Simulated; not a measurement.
# MgSe+ (doublet): one geometry, many settings at distance Se1–Mg2 = 2.162 Å

Aim: run MgSe+ (doublet) at one geometry under a spread of methods and options, and see what each costs and gives.

Computed with an electronic-structure code, Gaussian basis. Level: the settings change from run to run.

42 further runs of the same task are left out: 23 for a known fault of the program, 15 that didn't finish, 4 set aside as unsound or not needed. Runs told in other sessions of the task aren't counted.

**1. The geometry**

The geometry derives from a PBE0/def2-TZVP stationary point (not a proven minimum). One bond is set to the value named and the two fragments are kept rigid. No spin-orbit coupling is included. The filled d shell of Se may be among the frozen orbitals whatever the setting's name suggests.

2 atoms, charge 1, spin multiplicity 2.

Atoms are counted from 1 here; the program's logs count them from 0.

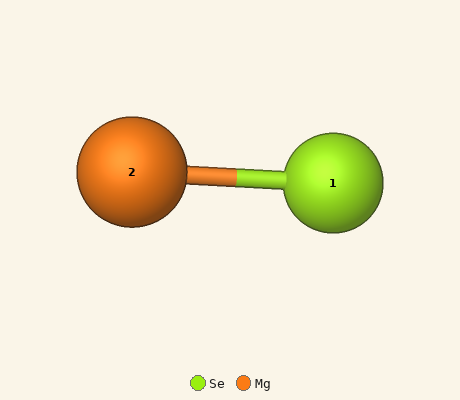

The geometry (selenium green, magnesium orange); atoms are numbered from 1 in the order of the file.

**2. HF (ROHF)/aug-cc-pVDZ**

in.yaml

```yaml
crystal:
  periodic: [false, false, false]
  atoms:
    - {symbol: Se, position_ang: [0.000000, 0.000000, 0.000000]}
    - {symbol: Mg, position_ang: [0.000000, 0.000000, 2.162000]}
basis:
  gaussian: {orbitals: aug-cc-pVDZ}
total_charge: 1
magnetization: {spin_polarized: false, initial_magnetization: 1}
hamiltonian: {xc: hf}
output: {forces: true, orbitals: {seedname: orbitals}}
```

Launch:

```
> dft run in.yaml --threads 1 --pin off --events-out ev --progress --plain --max-ram 2393MiB
```

Log:

```text
Functional definition: HF
  name "HF"
  cite "Fock, Z. Phys. 61, 126 (1930) doi:10.1007/BF01340294"
  parent pbe
  exchange = exact_x
  correlation = 0
672 factors; integrals over basis functions are off by at most 6.8e-4 eV
mean field evaluation 1: about -70725.7151 eV, gradient 1.9e1 eV
mean field evaluation 2: about -70725.7333 eV, gradient 1.9e1 eV
mean field evaluation 4: about -70727.1017 eV, gradient 8.0e-1 eV
mean field evaluation 8: about -70727.1085 eV, gradient 2.5e-1 eV
mean field evaluation 16: about -70726.8259 eV, gradient 9.2e0 eV
mean field -70727.10960389 eV, -2599.1733373862 hartree, gradient 1.4e-5 eV, S^2 0.750000; 0 other end points of the search recorded, 0 dependent functions left out
the calculation of the forces begins
reference -70727.10960389 eV, -2599.1733373862 hartree; 23, 22 occupied and 40, 41 virtual orbitals, 672 factors
Total energy: -70727.10960389 eV, -2599.1733373862 hartree
Atom 0 at     0.000000     0.000000     0.000000 Å, force    -0.000000     0.000000    -3.481116 eV/Å
Atom 1 at     0.000000     0.000000     2.162000 Å, force     0.000000     0.000000     3.481116 eV/Å
Dipole moment:    -0.000000     0.000000     2.197936 e Å
```

Run time: 1.6 s. Hardware: 1 thread of Arm Neoverse V1, shared host.

**3. CCSDT(Q) on UHF/STO-3G**

in.yaml

```yaml
crystal:
  periodic: [false, false, false]
  atoms:
    - {symbol: Se, position_ang: [0.000000, 0.000000, 0.000000]}
    - {symbol: Mg, position_ang: [0.000000, 0.000000, 2.162000]}
basis:
  gaussian: {orbitals: STO-3G}
total_charge: 1
magnetization: {spin_polarized: true, initial_magnetization: 1}
correlation: {method: ccsdt_q, electrons: outside_noble_gas, diis_vectors: 4}
```

Launched as before.

Log:

```text
Functional definition: HF
  name "HF"
  cite "Fock, Z. Phys. 61, 126 (1930) doi:10.1007/BF01340294"
  parent pbe
  exchange = exact_x
  correlation = 0
353 factors; integrals over basis functions are off by at most 7.8e-8 eV
mean field evaluation 1: about -69946.9109 eV, gradient 1.1e1 eV
mean field evaluation 2: about -69946.9206 eV, gradient 1.1e1 eV
mean field evaluation 4: about -69948.1307 eV, gradient 3.7e-1 eV
mean field evaluation 8: about -69948.1398 eV, gradient 1.8e-2 eV
mean field evaluation 16: about -69948.1086 eV, gradient 2.3e-1 eV
mean field evaluation 32: about -69948.1398 eV, gradient 2.0e-2 eV
mean field evaluation 64: about -69945.3427 eV, gradient 8.3e-1 eV
mean field evaluation 96: about -69948.1398 eV, gradient 1.9e-4 eV
mean field evaluation 128: about -69945.8905 eV, gradient 6.2e-4 eV
mean field -69948.13983592 eV, -2570.5467264182 hartree, gradient 6.9e-7 eV, S^2 0.763064; 5 other end points of the search recorded, 0 dependent functions left out
determinant -69948.13983592 eV, -2570.5467264182 hartree, with singles and doubles -69948.72892441 eV, -2570.5683750206 hartree
determinant -69946.08962572 eV, -2570.4713825827 hartree, with singles and doubles -69946.27795296 eV, -2570.4783034812 hartree
determinant -69945.89051310 eV, -2570.4640653291 hartree, with singles and doubles -69946.34312454 eV, -2570.4806984927 hartree
determinant -69945.35531845 eV, -2570.4443972883 hartree, with singles and doubles -69946.34462278 eV, -2570.4807535521 hartree
19 core orbitals not correlated: weight in the atoms' cores, before any rotation towards them, 0.999 or more for the frozen orbitals, at most 0.000 for the correlated occupied ones
reference -69948.13983592 eV, -2570.5467264182 hartree; 4, 3 occupied and 4, 5 virtual orbitals, 353 factors
second order -0.43214101 eV of doubles, -0.00000000 eV of singles
cycle   1  -0.49782593 eV  change   -6.6e-2 eV  update   5.8e-2
cycle   2  -0.57190605 eV  change   -7.4e-2 eV  update   2.8e-2
cycle   3  -0.61456750 eV  change   -4.3e-2 eV  update   1.9e-2
cycle   4  -0.61990913 eV  change   -5.3e-3 eV  update   6.5e-3
cycle   5  -0.62154488 eV  change   -1.6e-3 eV  update   4.5e-3
cycle   6  -0.62287032 eV  change   -1.3e-3 eV  update   2.4e-3
cycle   7  -0.62362425 eV  change   -7.5e-4 eV  update   1.4e-3
cycle   8  -0.62394026 eV  change   -3.2e-4 eV  update   5.4e-4
cycle   9  -0.62422009 eV  change   -2.8e-4 eV  update   2.7e-4
cycle  10  -0.62436028 eV  change   -1.4e-4 eV  update   1.6e-4
cycle  11  -0.62443191 eV  change   -7.2e-5 eV  update   7.1e-5
cycle  12  -0.62444849 eV  change   -1.7e-5 eV  update   3.9e-5
cycle  13  -0.62446306 eV  change   -1.5e-5 eV  update   2.4e-5
cycle  14  -0.62447351 eV  change   -1.0e-5 eV  update   1.4e-5
cycle  15  -0.62447357 eV  change   -5.7e-8 eV  update   7.4e-6
cycle  16  -0.62447542 eV  change   -1.9e-6 eV  update   3.3e-6
cycle  17  -0.62447644 eV  change   -1.0e-6 eV  update   1.8e-6
cycle  18  -0.62447724 eV  change   -8.0e-7 eV  update   8.6e-7
cycle  19  -0.62447762 eV  change   -3.8e-7 eV  update   3.4e-7
perturbative correction -0.00038407 eV, -0.0000141142 hartree
Total energy: -69948.76469761 eV, -2570.5696896617 hartree
```

Wall time 2.3 s (1 thread of Arm Neoverse V1, shared host).

From the report: ⟨S²⟩ of the determinant 0.763 (pure doublet: 0.75); correlation -0.6249 eV; T1 0.023; largest double amplitude 0.11.

**4. NEVPT4(SD)(1,6)/def2-SVP**

in.yaml

```yaml
crystal:
  periodic: [false, false, false]
  atoms:
    - {symbol: Se, position_ang: [0.000000, 0.000000, 0.000000]}
    - {symbol: Mg, position_ang: [0.000000, 0.000000, 2.162000]}
basis:
  gaussian: {orbitals: def2-SVP}
total_charge: 1
magnetization: {spin_polarized: false, initial_magnetization: 1}
correlation: {method: fic_nevpt4_sd, electrons: outside_noble_gas, active_space: {window: {electrons: 1, orbitals: 6}, states: [{multiplicity: 2, weights: [1, 1, 1]}]}}
```

Same command.

Log:

```text
Functional definition: HF
  name "HF"
  cite "Fock, Z. Phys. 61, 126 (1930) doi:10.1007/BF01340294"
  parent pbe
  exchange = exact_x
  correlation = 0
734 factors; integrals over basis functions are off by at most 1.5e-7 eV
mean field evaluation 1: about -70716.3422 eV, gradient 2.0e1 eV
mean field evaluation 2: about -70716.3649 eV, gradient 2.0e1 eV
mean field evaluation 4: about -70717.7285 eV, gradient 9.0e-1 eV
mean field evaluation 8: about -70717.7439 eV, gradient 1.3e-1 eV
mean field evaluation 16: about -70717.6721 eV, gradient 3.4e0 eV
mean field -70717.74416713 eV, -2598.8291639335 hartree, gradient 2.1e-6 eV, S^2 0.750000; 2 other end points of the search recorded, 0 dependent functions left out
reference -70717.74416713 eV, -2598.8291639335 hartree; 23, 22 occupied and 27, 28 virtual orbitals, 734 factors
state -70717.29440015 eV, -2598.8126353018 hartree
state -70714.27607019 eV, -2598.7017137217 hartree
state -70711.15687503 eV, -2598.5870854137 hartree
state -70717.29440015 eV, -2598.8126353018 hartree; corrected -70721.17714515 eV, -2598.9553235486 hartree
state -70714.27607019 eV, -2598.7017137217 hartree; corrected -70717.51085441 eV, -2598.8205898491 hartree
state -70711.15687503 eV, -2598.5870854137 hartree; corrected -70714.72720848 eV, -2598.7182927481 hartree
WARN: 3 active orbitals are nearly empty or full. The corrections depend on them more than the energy does, and are more stable in an active space without them
Total energy: -70717.80506935 eV, -2598.8314020486 hartree
```

It took 3.7 s on 1 thread of Arm Neoverse V1, shared host.

From the report: 2 determinants; active occupations (of the averaged states) 0.33, 0.33, 0.33, 0.00, 0.00, 0.00. The report marks this result as in doubt.

**5. HF (UHF)/cc-pVDZ**

in.yaml

```yaml
crystal:
  periodic: [false, false, false]
  atoms:
    - {symbol: Se, position_ang: [0.000000, 0.000000, 0.000000]}
    - {symbol: Mg, position_ang: [0.000000, 0.000000, 2.162000]}
basis:
  gaussian: {orbitals: cc-pVDZ}
total_charge: 1
magnetization: {spin_polarized: true, initial_magnetization: 1}
hamiltonian: {xc: hf}
output: {forces: true, orbitals: {seedname: orbitals}}
```

Launched as before.

Log:

```text
Functional definition: HF
  name "HF"
  cite "Fock, Z. Phys. 61, 126 (1930) doi:10.1007/BF01340294"
  parent pbe
  exchange = exact_x
  correlation = 0
492 factors; integrals over basis functions are off by at most 6.9e-4 eV
mean field evaluation 1: about -70725.6659 eV, gradient 1.4e1 eV
mean field evaluation 2: about -70725.6909 eV, gradient 1.4e1 eV
mean field evaluation 4: about -70727.1426 eV, gradient 6.3e-1 eV
mean field evaluation 8: about -70727.1500 eV, gradient 3.7e-3 eV
mean field evaluation 16: about -70726.4977 eV, gradient 2.1e0 eV
mean field evaluation 32: about -70725.2702 eV, gradient 2.3e0 eV
mean field -70727.15003052 eV, -2599.1748230375 hartree, gradient 1.2e-5 eV, S^2 0.760303; 0 other end points of the search recorded, 0 dependent functions left out
the calculation of the forces begins
reference -70727.15003052 eV, -2599.1748230375 hartree; 23, 22 occupied and 22, 23 virtual orbitals, 492 factors
Total energy: -70727.15003052 eV, -2599.1748230375 hartree
Atom 0 at     0.000000     0.000000     0.000000 Å, force    -0.000000    -0.000000    -3.429727 eV/Å
Atom 1 at     0.000000     0.000000     2.162000 Å, force    -0.000000    -0.000000     3.429727 eV/Å
Dipole moment:    -0.000000     0.000000     2.202958 e Å
```

It took 1.3 s on 1 thread of Arm Neoverse V1, shared host.

From the report: ⟨S²⟩ of the determinant 0.760 (pure doublet: 0.75).

**6. BCCD on ROHF/cc-pVDZ**

in.yaml

```yaml
crystal:
  periodic: [false, false, false]
  atoms:
    - {symbol: Se, position_ang: [0.000000, 0.000000, 0.000000]}
    - {symbol: Mg, position_ang: [0.000000, 0.000000, 2.162000]}
basis:
  gaussian: {orbitals: cc-pVDZ, point_charges: [{charge: 1.00, position_ang: [4.181, 0.547, 0.833]}]}
total_charge: 1
magnetization: {spin_polarized: false, initial_magnetization: 1}
hamiltonian: {pseudopotentials: {relativity: scalar}}
correlation: {method: bccd, electrons: outside_noble_gas}
```

Same command.

Log:

```text
Functional definition: HF
  name "HF"
  cite "Fock, Z. Phys. 61, 126 (1930) doi:10.1007/BF01340294"
  parent pbe
  exchange = exact_x
  correlation = 0
487 factors; integrals over basis functions are off by at most 6.9e-4 eV
mean field evaluation 1: about -71326.7238 eV, gradient 1.8e1 eV
mean field evaluation 2: about -71326.7448 eV, gradient 1.8e1 eV
mean field evaluation 4: about -71328.0837 eV, gradient 8.3e-1 eV
mean field evaluation 8: about -71328.0941 eV, gradient 4.3e-3 eV
mean field evaluation 16: about -71328.0937 eV, gradient 1.1e-1 eV
mean field evaluation 32: about -71328.0936 eV, gradient 6.9e-2 eV
mean field evaluation 64: about -71326.3947 eV, gradient 4.4e-4 eV
mean field evaluation 96: about -71326.3949 eV, gradient 1.4e-1 eV
mean field evaluation 128: about -71324.3016 eV, gradient 2.6e-2 eV
mean field -71328.09406623 eV, -2621.2591090151 hartree, gradient 7.2e-6 eV, S^2 0.750000; 7 other end points of the search recorded, 0 dependent functions left out
mean field evaluation 160: about -71328.1827 eV, gradient 3.4e-1 eV
mean field evaluation 192: about -71328.1658 eV, gradient 6.2e-1 eV
determinant -71328.09406623 eV, -2621.2591090151 hartree, with singles and doubles -71331.37647570 eV, -2621.3797353383 hartree
determinant -71327.87220610 eV, -2621.2509558060 hartree, with singles and doubles -71331.15785931 eV, -2621.3717013343 hartree
determinant -71326.39470174 eV, -2621.1966585222 hartree, with singles and doubles -71329.69149300 eV, -2621.3178133663 hartree
determinant -71324.67312979 eV, -2621.1333919200 hartree, with singles and doubles -71327.80878676 eV, -2621.2486251880 hartree
determinant -71328.09406623 eV, -2621.2591090151 hartree, with singles and doubles -71331.37725347 eV, -2621.3797639210 hartree
determinant -71327.87220610 eV, -2621.2509558060 hartree, with singles and doubles -71331.15859136 eV, -2621.3717282368 hartree
19 core orbitals not correlated: weight in the atoms' cores, before any rotation towards them, 1.000 or more for the frozen orbitals, at most 0.000 for the correlated occupied ones
reference -71328.09406623 eV, -2621.2591090151 hartree; 4, 3 occupied and 22, 23 virtual orbitals, 487 factors
second order -2.79142224 eV of doubles, -0.05819903 eV of singles
cycle   1  -3.28124979 eV  change    1.9e-3 eV  update   8.8e-3
cycle   2  -3.28003360 eV  change    1.2e-3 eV  update   1.9e-3
cycle   3  -3.28017702 eV  change   -1.4e-4 eV  update   1.3e-3
cycle   4  -3.27975717 eV  change    4.2e-4 eV  update   5.9e-4
cycle   5  -3.27974656 eV  change    1.1e-5 eV  update   3.4e-4
cycle   6  -3.27973841 eV  change    8.2e-6 eV  update   1.7e-4
cycle   7  -3.27972460 eV  change    1.4e-5 eV  update   6.3e-5
cycle   8  -3.27972170 eV  change    2.9e-6 eV  update   2.6e-5
cycle   9  -3.27972063 eV  change    1.1e-6 eV  update   1.5e-5
cycle  10  -3.27972000 eV  change    6.3e-7 eV  update   6.9e-6
Total energy: -71331.37378622 eV, -2621.3796365019 hartree
Relativity: scalar
```

Wall time 4 s (1 thread of Arm Neoverse V1, shared host).

From the report: correlation -3.2797 eV; largest double amplitude 0.06.

**7. CCSD on UHF/cc-pVDZ**

in.yaml

```yaml
crystal:
  periodic: [false, false, false]
  atoms:
    - {symbol: Se, position_ang: [0.000000, 0.000000, 0.000000]}
    - {symbol: Mg, position_ang: [0.000000, 0.000000, 2.162000]}
basis:
  gaussian: {orbitals: cc-pVDZ}
total_charge: 1
magnetization: {spin_polarized: true, initial_magnetization: 1}
correlation: {method: ccsd, electrons: valence, diis_vectors: 2}
output: {forces: true}
```

Same command.

Log:

```text
Functional definition: HF
  name "HF"
  cite "Fock, Z. Phys. 61, 126 (1930) doi:10.1007/BF01340294"
  parent pbe
  exchange = exact_x
  correlation = 0
492 factors; integrals over basis functions are off by at most 6.9e-4 eV
mean field evaluation 1: about -70725.6659 eV, gradient 1.4e1 eV
mean field evaluation 2: about -70725.6909 eV, gradient 1.4e1 eV
mean field evaluation 4: about -70727.1426 eV, gradient 6.3e-1 eV
mean field evaluation 8: about -70727.1500 eV, gradient 3.7e-3 eV
mean field evaluation 16: about -70719.7680 eV, gradient 2.0e1 eV
mean field evaluation 32: about -70727.1500 eV, gradient 6.4e-5 eV
mean field evaluation 64: about -70725.3578 eV, gradient 4.9e-3 eV
mean field evaluation 96: about -70719.3401 eV, gradient 1.7e1 eV
mean field evaluation 128: about -70727.1500 eV, gradient 1.0e-3 eV
mean field evaluation 160: about -70725.3578 eV, gradient 8.2e-4 eV
mean field evaluation 192: about -70725.4717 eV, gradient 8.1e-1 eV
mean field evaluation 224: about -70723.7347 eV, gradient 2.2e-3 eV
mean field evaluation 256: about -70722.2492 eV, gradient 2.5e0 eV
mean field evaluation 288: about -70722.1137 eV, gradient 6.3e0 eV
mean field evaluation 320: about -70723.7481 eV, gradient 1.5e1 eV
mean field evaluation 352: about -70725.2150 eV, gradient 2.7e0 eV
mean field evaluation 384: about -70725.5045 eV, gradient 3.7e-4 eV
mean field evaluation 416: about -70723.7849 eV, gradient 1.7e-2 eV
mean field evaluation 448: about -70723.8193 eV, gradient 1.7e0 eV
mean field evaluation 480: about -70723.3449 eV, gradient 1.0e-2 eV
mean field evaluation 512: about -70727.0834 eV, gradient 1.4e0 eV
mean field evaluation 544: about -70725.5045 eV, gradient 7.1e-3 eV
mean field evaluation 576: about -70723.7576 eV, gradient 1.4e0 eV
mean field evaluation 608: about -70723.8796 eV, gradient 5.4e0 eV
mean field evaluation 640: about -70724.1518 eV, gradient 9.7e-4 eV
mean field evaluation 672: about -70724.1518 eV, gradient 8.4e-4 eV
mean field -70727.15003052 eV, -2599.1748230375 hartree, gradient 6.2e-6 eV, S^2 0.760303; 14 other end points of the search recorded, 0 dependent functions left out
determinant -70727.15003052 eV, -2599.1748230375 hartree, with singles and doubles -70730.84423206 eV, -2599.3105824399 hartree
determinant -70725.84106289 eV, -2599.1267193642 hartree, with singles and doubles -70728.88748007 eV, -2599.2386731309 hartree
determinant -70725.50446471 eV, -2599.1143496094 hartree, with singles and doubles -70729.20426157 eV, -2599.2503146362 hartree
determinant -70725.35778004 eV, -2599.1089590472 hartree, with singles and doubles -70728.49070693 eV, -2599.2240919867 hartree
determinant -70724.15179456 eV, -2599.0646398982 hartree, with singles and doubles -70727.23338427 eV, -2599.1778862313 hartree
determinant -70723.78491898 eV, -2599.0511574695 hartree, with singles and doubles -70727.42800022 eV, -2599.1850382356 hartree
determinant -70723.73465098 eV, -2599.0493101544 hartree, with singles and doubles -70727.28507432 eV, -2599.1797858056 hartree
10 core orbitals not correlated: weight in the atoms' cores, before any rotation towards them, 1.000 or more for the frozen orbitals, at most 0.000 for the correlated occupied ones
reference -70727.15003052 eV, -2599.1748230375 hartree; 13, 12 occupied and 22, 23 virtual orbitals, 492 factors
second order -3.29270736 eV of doubles, -0.00000000 eV of singles
cycle   1  -3.69437808 eV  change   -1.8e-4 eV  update   1.0e-3
cycle   2  -3.69456191 eV  change   -1.8e-4 eV  update   7.6e-4
cycle   3  -3.69465173 eV  change   -9.0e-5 eV  update   3.9e-4
cycle   4  -3.69469599 eV  change   -4.4e-5 eV  update   1.2e-4
cycle   5  -3.69479791 eV  change   -1.0e-4 eV  update   6.7e-5
cycle   6  -3.69482262 eV  change   -2.5e-5 eV  update   3.4e-5
cycle   7  -3.69482846 eV  change   -5.8e-6 eV  update   2.0e-5
cycle   8  -3.69482265 eV  change    5.8e-6 eV  update   1.3e-5
cycle   9  -3.69482029 eV  change    2.4e-6 eV  update   7.7e-6
cycle  10  -3.69481673 eV  change    3.6e-6 eV  update   4.8e-6
cycle  11  -3.69481408 eV  change    2.7e-6 eV  update   3.5e-6
cycle  12  -3.69481298 eV  change    1.1e-6 eV  update   2.0e-6
cycle  13  -3.69481316 eV  change   -1.8e-7 eV  update   1.3e-6
cycle  14  -3.69481313 eV  change    3.7e-8 eV  update   7.2e-7
the calculation of the forces begins
Total energy: -70730.84484365 eV, -2599.3106049154 hartree
Atom 0 at     0.000000     0.000000     0.000000 Å, force     0.000000    -0.000000    -3.586117 eV/Å
Atom 1 at     0.000000     0.000000     2.162000 Å, force     0.000000     0.000000     3.586117 eV/Å
Dipole moment:    -0.000000    -0.000000     2.037031 e Å
```

Run time: 14 s. Hardware: 1 thread of Arm Neoverse V1, shared host.

From the report: ⟨S²⟩ of the determinant 0.760 (pure doublet: 0.75); correlation -3.6948 eV; T1 0.010; largest double amplitude 0.06.

**8. All runs side by side**

Where basis and cores are those of an earlier FCI/cc-pVDZ run (-70730.4623 eV), and the records show the same count of frozen orbitals and kind of state, the miss against it is given; a blank cell means that this couldn't be shown. † marks a result that the program doubts.

```csv
level,correlated,functions,energy (eV),from FCI (meV),time
HF (ROHF)/aug-cc-pVDZ,,63,-70727.1096,,1.6 s
CCSDT(Q) on UHF/STO-3G,outside noble gas,27,-69948.7647,,2.3 s
"NEVPT4(SD)(1,6)/def2-SVP (mean of several states) †",outside noble gas,50,-70717.8051,,3.7 s
HF (UHF)/cc-pVDZ,,45,-70727.1500,3312.3,1.3 s
"BCCD on ROHF/cc-pVDZ (beside a point charge, relativity set)",outside noble gas,45,-71331.3738,,4 s
CCSD on UHF/cc-pVDZ,valence,45,-70730.8448,,14 s
```

**9. What came out**

```
quantity                      value
    runs                          6
quickest    HF (UHF)/cc-pVDZ, 1.3 s
 slowest  CCSD on UHF/cc-pVDZ, 14 s
```

Total energies in different bases, with other cores or another treatment of relativity can't be set against each other. «valence» and «outside noble gas» are the program's key words; the logs give how many orbitals each freezes, and for Ga to Kr the 3d shell needn't follow the word's plain sense. CCSD on UHF/cc-pVDZ took 11 times as long as HF (UHF)/cc-pVDZ; the jobs differ in more than the method. Hartree-Fock, CASSCF and CASCI lack dynamic correlation by design.
